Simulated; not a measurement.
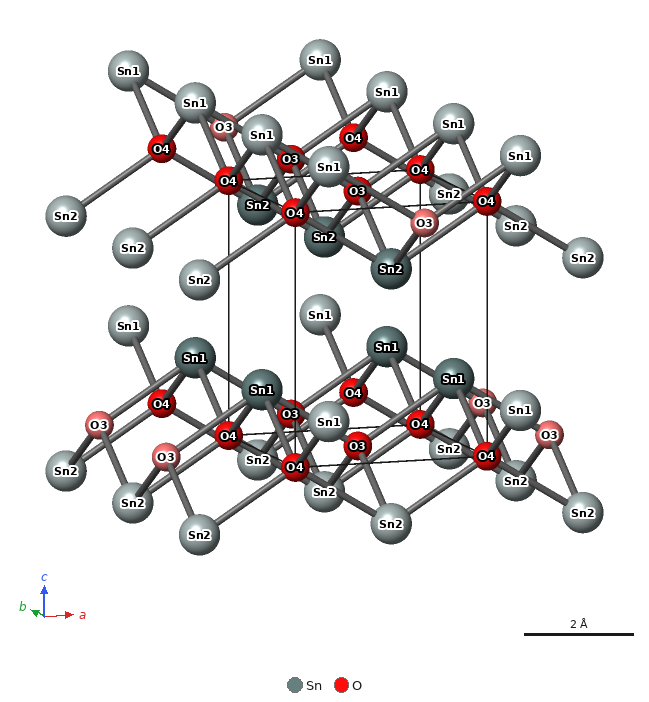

**Figure 1.** The structure (ball-and-stick view of the cell of the calculation, repeated 1 × 2 × 1, seen slightly off an axis; neighbours outside the cell are drawn fainter; atoms are numbered from 1 in the order of the input).

**Single-point calculation of SnO (part 1 of 2)**

- system: SnO (P4/nmm, 4 atoms in the cell)
- method: DFT, HSE06, plane waves, PAW, no spin polarisation (unnamed code)

The structure derives from a Materials Project entry. The geometry comes from this level: r2scan-rvv10 (a point of a series of strains). It belongs to a series of runs on one base structure; here: epitaxial_xy strain -1.0%. Figures and captions count atoms from 1; the log counts them from 0 in places.

What the program printed:
```
Warning: output.stress: scf.convergence.dr2_threshold = 1e-7 eV (the SCF's general default) is looser than the 4e-10 eV advised for a printed stress (1e-10 eV for each atom of the cell: 4). What an SCF threshold leaves in a stress goes as its square root, and in the free energy as the threshold itself, and one threshold admits the most on a small cell: of the crystals measured, under no hybrid functional and no lock of the moments, on runs that ended without the residual-converged pass, on stresses that held no estimate of that error, the worst erred by over 100 MPa in a component at 1e-7 eV an atom and by under 5 at 1e-10. Set scf.convergence.dr2_threshold to 4e-10 eV or tighter. The threshold is an SCF's pass mark: one that does not reach it within its budget of iterations ends unconverged, or closes short of it on a stop that the run arms, and scf.convergence.dr2_threshold's page says what that costs each kind of run
Warning: output.stress: scf.exx.energy_threshold = 1e-6 eV is looser than the 4e-8 eV advised for a stress under a hybrid functional (1e-8 eV for each atom of the cell: 4). Every SCF of the exchange loop can meet its threshold on dr2 while the loop round them stops early: no threshold on dr2 bounds what that leaves in the stress. Set scf.exx.energy_threshold to 4e-8 eV or tighter. The threshold is the loop's pass mark: a loop that does not reach it within its budget of cycles ends unconverged, and scf.exx.energy_threshold's page has the law
scf.n_extra_bands = 5 over 20 filled bands (N_el = 40.0): the run solves 25 bands
Engine: dft, x86_64-unknown-linux-gnu
Pseudopotentials: kind: paw
Pseudopotential: Sn, paw, valence charge 14, recommended cutoff 420 eV (normal), Sn.paw
Pseudopotential: O, paw, valence charge 6, recommended cutoff 420 eV (normal), O.paw
Functional definition: HSE06
  parameter a = 0.25
  parameter omega = 0.11/bohr
  exchange = pbe_x - a*pbe_x_sr(omega) + a*exact_x_sr(omega)
  correlation = pbe_c
Crystal: 4 atoms, lattice volume = 67.417 Å³
Basis set: ecut = 420 eV, 1295 PW (Γ), exchange–correlation on 54×54×64 points (8 copies of the dense FFT grid, shifted against one another)
Bands: 25, of which v1, the nominal top of the filled ones, is band 20 counted from 1 (19 counted from 0)
Symmetry: 16 space group operations
Space group: P4/nmm (ITA 129), of the structure as read, at distance tolerance 4.1e-5 Å
k-points: 18 of 64
Non-local potential: Sn, projectors of the file, l = 0: 2, l = 1: 2, l = 2: 2, l = 3: 2
Non-local potential: O, projectors of the file, l = 0: 2, l = 1: 2, l = 2: 1
PAW form: soft (Blöchl's): semilocal exchange-correlation on the pseudo side does not see the compensation charge
PAW frozen core: Sn, regenerated for the run's functional, and the local potential with it (the file was generated under x = pbe(κ = 0.804, μ = 0.2195149727645171), c = pbe(β = 0.06672455060314922))
PAW frozen core: O, regenerated for the run's functional, and the local potential with it (the file was generated under x = pbe(κ = 0.804, μ = 0.2195149727645171), c = pbe(β = 0.06672455060314922))
PAW one-centre angular grid: Sn, 590 points (default); XC on 64 Gauss nodes
PAW one-centre angular grid: O, 110 points (default); XC on 96 Gauss nodes
Initial density: superposition of atomic densities (neutral atoms: chi_scale 0, normalization atom), corrected by the library's trained network
Initial wavefunctions: pseudopotential atomic-orbital guess
Functional: x = pbe(κ = 0.804, μ = 0.2195149727645171), c = pbe(β = 0.06672455060314922), warm-up for x = pbe(κ = 0.804, μ = 0.2195149727645171) + 0.25 (exact − pbe) at short range (hse, ω = 0.20786987370883472 Å⁻¹), c = pbe(β = 0.06672455060314922); HSE06 as pw.x's `hse` composes it (authors' and Libxc's form: `xc: wpbeh`)
SCF iter   1: F=—  HF=-13183.283709 eV  |F-HF|=—  |Δ(HF+E_count)|=         —  Δρ=2.74e-3  dr2=1.41e-3  ethr=1.77e-3  ⟨swp⟩=7.8  Hψ=1976  notcnv=0
preconditioner: auto → Kerker (q_TF=auto, 2.501 Å⁻¹)  [metal: Δε(μ)=0.000 eV  Ē_g=18.892 eV  σ=0.020 eV  W_gap=0.00  n_scr=18 (ndim 8)  ℏωp=28.6 eV  f_vac=0.013  D(μ)=0.78/eV (n_scr^D=2)]
SCF iter   2: F=—  HF=-13183.285682 eV  |F-HF|=—  |Δ(HF+E_count)|=   1.97e-3  Δρ=1.42e-3  dr2=4.86e-4  ethr=3.54e-6  ⟨swp⟩=6.4  Hψ=1751  notcnv=0  defer=8
preconditioner: auto → none  [insulator: Δε(μ)=0.390 eV  Ē_g=18.886 eV  σ=0.020 eV  W_gap=0.50  n_scr=18 (ndim 8)  ℏωp=28.6 eV  f_vac=0.013  D(μ)=0.78/eV (n_scr^D=2)]
SCF iter   3: F=—  HF=-13183.286082 eV  |F-HF|=—  |Δ(HF+E_count)|=   4.00e-4  Δρ=8.76e-4  dr2=5.08e-4  ethr=1.22e-6  ⟨swp⟩=4.2  Hψ=1414  notcnv=0  defer=1
iter 4 solved again at ethr=2.76e-8 eV; its pass at ethr=1.22e-6 eV (dr2=1.10e-5 eV) is discarded
SCF iter   4: F=—  HF=-13183.286016 eV  |F-HF|=—  |Δ(HF+E_count)|=   6.62e-5  Δρ=1.51e-4  dr2=1.17e-5  ethr=2.76e-8  ⟨swp⟩=4.3  Hψ=2034  notcnv=0  defer=1
SCF iter   5: F=—  HF=-13183.286017 eV  |F-HF|=—  |Δ(HF+E_count)|=   6.83e-7  Δρ=5.49e-5  dr2=1.38e-6  ethr=2.76e-8  ⟨swp⟩=3.1  Hψ=1033  notcnv=0  defer=1
SCF iter   6: F=—  HF=-13183.286019 eV  |F-HF|=—  |Δ(HF+E_count)|=   1.58e-6  Δρ=1.66e-5  dr2=1.11e-7  ethr=3.45e-9  ⟨swp⟩=4.1  Hψ=1073  notcnv=0  defer=1
SCF iter   7: F=—  HF=-13183.286019 eV  |F-HF|=—  |Δ(HF+E_count)|=   1.65e-7  Δρ=5.64e-6  dr2=1.23e-8  ethr=2.76e-10  ⟨swp⟩=4.3  Hψ=1218  notcnv=0  defer=1
SCF iter   8: F=-13183.286019 eV  HF=-13183.286019 eV  |F-HF|=2.87e-10  |Δ(HF+E_count)|=   6.66e-9  Δρ=7.62e-7  dr2=2.87e-10  ethr=3.08e-11  ⟨swp⟩=3.9  Hψ=1144  notcnv=0  defer=1
SCF 1 converged in 8 iterations: F = -13183.286019 eV  dr2 = 2.87e-10
  greatest PAW one-centre occupation: 0.993 electrons in one spin orbital (limit 2), on the Sn atom at site 0 (counted from 0), in its partial waves of l = 2
Initial density: handed on by an earlier stage of this run
Initial wavefunctions: those handed on with the density
Functional: x = pbe(κ = 0.804, μ = 0.2195149727645171) + 0.25 (exact − pbe) at short range (hse, ω = 0.20786987370883472 Å⁻¹), c = pbe(β = 0.06672455060314922); HSE06 as pw.x's `hse` composes it (authors' and Libxc's form: `xc: wpbeh`)
Exchange kernel: α = 0.2500, screened, ω = 0.2079 Å⁻¹, Wigner–Seitz truncation, v(0) = 1033.3231 eV·Å³, q-mesh 4×4×4, nearest image of the exchange supercell L = 15.02 Å, pair-density grid 18×18×24, without the augmentation charges, whose exchange is taken in its separable form by FFT convolution over the k-point mesh (sized by the pseudopotential files, 25×25×36 at the most), smooth part of the exact exchange by density-matrix convolution in up to 2.06 GiB of GPU memory as planned if the GPU has room (build and FFT work areas not counted)
Frozen-core exchange: fock
iter 1 solved again at ethr=8.69e-5 eV; its pass at ethr=1.00e-1 eV (dr2=3.48e-2 eV) is discarded
SCF iter   1: F=—  HF=-13190.883789 eV  |F-HF|=—  |Δ(HF+E_count)|=         —  Δρ=8.41e-3  dr2=4.26e-2  ethr=8.69e-5  ⟨swp⟩=5.0  Hψ=2481  notcnv=0
preconditioner: auto → none  [insulator: Δε(μ)=0.817 eV  Ē_g=21.319 eV  σ=0.020 eV  W_gap=0.58  n_scr=18 (ndim 8)  ℏωp=28.6 eV  f_vac=0.013  D(μ)=0.98/eV (n_scr^D=2)]
SCF iter   2: F=—  HF=-13190.888901 eV  |F-HF|=—  |Δ(HF+E_count)|=   5.11e-3  Δρ=5.86e-3  dr2=1.11e-2  ethr=8.69e-5  ⟨swp⟩=4.4  Hψ=1201  notcnv=0
SCF iter   3: F=—  HF=-13190.886314 eV  |F-HF|=—  |Δ(HF+E_count)|=   2.59e-3  Δρ=2.12e-3  dr2=3.25e-3  ethr=2.65e-5  ⟨swp⟩=3.8  Hψ=1129  notcnv=0
SCF iter   4: F=—  HF=-13190.885604 eV  |F-HF|=—  |Δ(HF+E_count)|=   7.10e-4  Δρ=3.21e-4  dr2=3.77e-5  ethr=7.48e-6  ⟨swp⟩=4.4  Hψ=1115  notcnv=0  defer=1
SCF iter   5: F=-13190.885621 eV  HF=-13190.885624 eV  |F-HF|=3.69e-6  |Δ(HF+E_count)|=   1.99e-5  Δρ=1.12e-4  dr2=4.12e-6  ethr=8.32e-8  ⟨swp⟩=4.3  Hψ=1417  notcnv=0
SCF 2 stopped early in 5 iterations: F = -13190.885621 eV  dr2 = 4.12e-6
  Residual-converged pass: ⟨swp⟩=4.3  Hψ=1310  notcnv=0  max |occ|·‖R‖ = 6.4e-6 eV (tolerance 6.7e-6 eV)  dr2=4.20e-6  dr2_onsite=2.03e-6  max |Δocc| = 2.2e-9
  greatest PAW one-centre occupation: 0.994 electrons in one spin orbital (limit 2), on the Sn atom at site 1 (counted from 0), in its partial waves of l = 2
hybrid outer 1: dexx = +1.685e-2 eV, tail = 1.20e-4 eV
Exchange kernel: α = 0.2500, screened, ω = 0.2079 Å⁻¹, Wigner–Seitz truncation, v(0) = 1033.3231 eV·Å³, q-mesh 4×4×4, nearest image of the exchange supercell L = 15.02 Å, pair-density grid 18×18×24, without the augmentation charges, whose exchange is taken in its separable form by FFT convolution over the k-point mesh (sized by the pseudopotential files, 25×25×36 at the most), smooth part of the exact exchange by density-matrix convolution in up to 2.06 GiB of GPU memory as planned if the GPU has room (build and FFT work areas not counted)
Frozen-core exchange: fock
SCF iter   1: F=—  HF=-13190.884998 eV  |F-HF|=—  |Δ(HF+E_count)|=         —  Δρ=6.55e-5  dr2=2.76e-6  ethr=1.51e-6  ⟨swp⟩=4.0  Hψ=1002  notcnv=0
preconditioner: auto → none  [insulator: Δε(μ)=0.775 eV  Ē_g=21.306 eV  σ=0.020 eV  W_gap=0.52  n_scr=18 (ndim 8)  ℏωp=28.6 eV  f_vac=0.014  D(μ)=0.85/eV (n_scr^D=2)]
SCF iter   2: F=—  HF=-13190.885001 eV  |F-HF|=—  |Δ(HF+E_count)|=   3.35e-6  Δρ=4.71e-5  dr2=9.24e-7  ethr=6.49e-9  ⟨swp⟩=4.6  Hψ=1474  notcnv=0
SCF iter   3: F=—  HF=-13190.885001 eV  |F-HF|=—  |Δ(HF+E_count)|=   2.06e-7  Δρ=2.20e-5  dr2=1.66e-7  ethr=2.22e-9  ⟨swp⟩=3.2  Hψ=867  notcnv=0  defer=1
SCF iter   4: F=—  HF=-13190.885001 eV  |F-HF|=—  |Δ(HF+E_count)|=   5.38e-9  Δρ=8.26e-6  dr2=4.60e-8  ethr=4.12e-10  ⟨swp⟩=4.5  Hψ=1166  notcnv=0
SCF iter   5: F=-13190.885001 eV  HF=-13190.885001 eV  |F-HF|=9.39e-10  |Δ(HF+E_count)|=   1.49e-8  Δρ=1.32e-6  dr2=1.27e-9  ethr=1.12e-10  ⟨swp⟩=3.8  Hψ=1006  notcnv=0  defer=1
SCF 3 converged in 5 iterations: F = -13190.885001 eV  dr2 = 1.27e-9
  Residual-converged pass: ⟨swp⟩=4.6  Hψ=1398  notcnv=0  max |occ|·‖R‖ = 2.7e-7 eV (tolerance 2.7e-7 eV)  dr2=1.48e-9  dr2_onsite=6.83e-11  max |Δocc| = 6.7e-12
hybrid outer 2: dexx = +1.550e-6 eV, tail = 4.31e-8 eV, Δε = 5.38e-3 eV (about 1.69e-4 eV left of the loop's levels), ΔF = 2.43e-2 eV/Å (tail 3.70e-3)
Exchange kernel: α = 0.2500, screened, ω = 0.2079 Å⁻¹, Wigner–Seitz truncation, v(0) = 1033.3231 eV·Å³, q-mesh 4×4×4, nearest image of the exchange supercell L = 15.02 Å, pair-density grid 18×18×24, without the augmentation charges, whose exchange is taken in its separable form by FFT convolution over the k-point mesh (sized by the pseudopotential files, 25×25×36 at the most), smooth part of the exact exchange by density-matrix convolution in up to 2.06 GiB of GPU memory as planned if the GPU has room (build and FFT work areas not counted)
Frozen-core exchange: fock
SCF iter   1: F=—  HF=-13190.885001 eV  |F-HF|=—  |Δ(HF+E_count)|=         —  Δρ=3.16e-6  dr2=5.81e-9  ethr=5.38e-10  ⟨swp⟩=5.6  Hψ=1160  notcnv=0
preconditioner: auto → none  [insulator: Δε(μ)=0.775 eV  Ē_g=21.307 eV  σ=0.020 eV  W_gap=0.52  n_scr=18 (ndim 8)  ℏωp=28.6 eV  f_vac=0.014  D(μ)=0.85/eV (n_scr^D=2)]
SCF iter   2: F=-13190.885001 eV  HF=-13190.885001 eV  |F-HF|=9.59e-10  |Δ(HF+E_count)|=  7.22e-10  Δρ=2.00e-6  dr2=1.47e-9  ethr=1.38e-11  ⟨swp⟩=4.1  Hψ=1070  notcnv=0  defer=1
SCF 4 converged in 2 iterations: F = -13190.885001 eV  dr2 = 1.47e-9
  Residual-converged pass: ⟨swp⟩=3.9  Hψ=1284  notcnv=0  max |occ|·‖R‖ = 2.5e-7 eV (tolerance 2.7e-7 eV)  dr2=1.50e-9  dr2_onsite=1.17e-10  max |Δocc| = 4.0e-13
  greatest PAW one-centre occupation: 0.994 electrons in one spin orbital (limit 2), on the Sn atom at site 0 (counted from 0), in its partial waves of l = 2
```

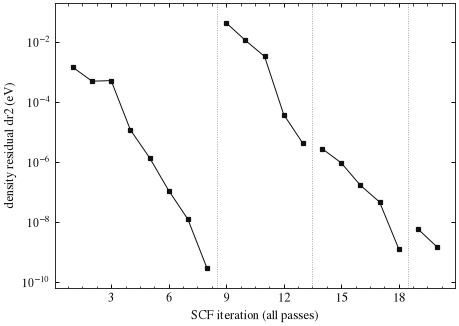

**Figure 2.** Convergence of the self-consistent field: density residual dr2 against the SCF iteration. The run starts with a semilocal functional; after that each stretch between dotted lines is one SCF of the hybrid functional between two exact rebuilds of the exchange operator by the outer loop. Early passes are stopped at a loose threshold. The passes take 8, 5, 5 and 2 iterations.

Run time: the HSE06 single point behind this (4 atoms in its input) took 24 s on one NVIDIA H100 GPU, with 2 threads of AMD EPYC 7R13 (Zen 3). The host was shared, and the unnamed code was a development build.
